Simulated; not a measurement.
Consider Ta.

Input

```
crystal:
  lattice:
    - [0.0, 2.11, 2.11]
    - [2.11, 0.0, 2.11]
    - [2.11, 2.11, 0.0]
  atoms:
    - { symbol: Ta, position: [0.0, 0.0, 0.0] }
hamiltonian:
  xc: pbe
  pseudopotentials: { kind: paw }
kpoints:
  mp_grid: { grid: [11, 11, 11] }
scf:
  occupations: { method: gaussian, width: 0.023 }
output:
  forces: true
  stress: true
  eigenvalues: true
  write_density: true
  write_potential: true
  elf: true
  volumetric_format: npy
```

Run with:

```sh
dft run input.yaml --threads 2 --pin off --max-ram 5632MiB --backend cpu --events-out ev --progress --plain --runs-dir out
```

Below, planes, directions and counts refer to the conventional cell (a = 4.22 Å, b = 4.22 Å, c = 4.22 Å, α = 90.00°, β = 90.00°, γ = 90.00°).

Space group Fm-3m.

Level of theory: Kohn-Sham DFT of a periodic cell, PBE, built-in PAW.

Question: What can the converged valence pseudo-density and electron localisation function tell about the bonding?

Answer: Ta–Ta (2.98 Å): the density is about 0.27 e/Å³ at the midpoint; the ELF is about 0.30 at the midpoint.

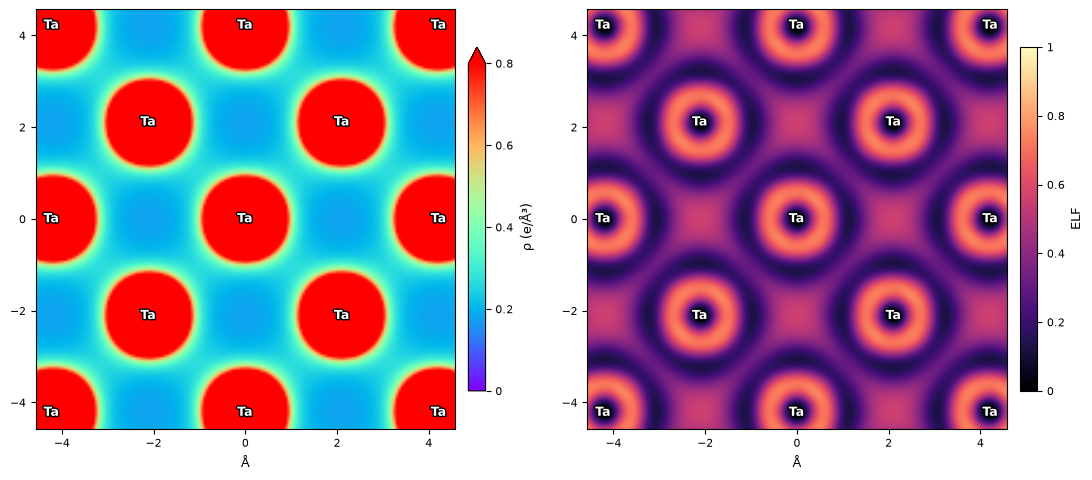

Computed valence pseudo-density and electron localisation function on the (001) plane of the conventional cell, in this order. 

Core electrons are frozen (PAW), and the valence fields are smoothed inside the atomic spheres.

Time and hardware: the PBE single point behind this took 0.72 s on 2 threads of Arm Neoverse V1, with a peak memory of 0.26 GiB. The host was shared, so the time is rough. The program was a development build.
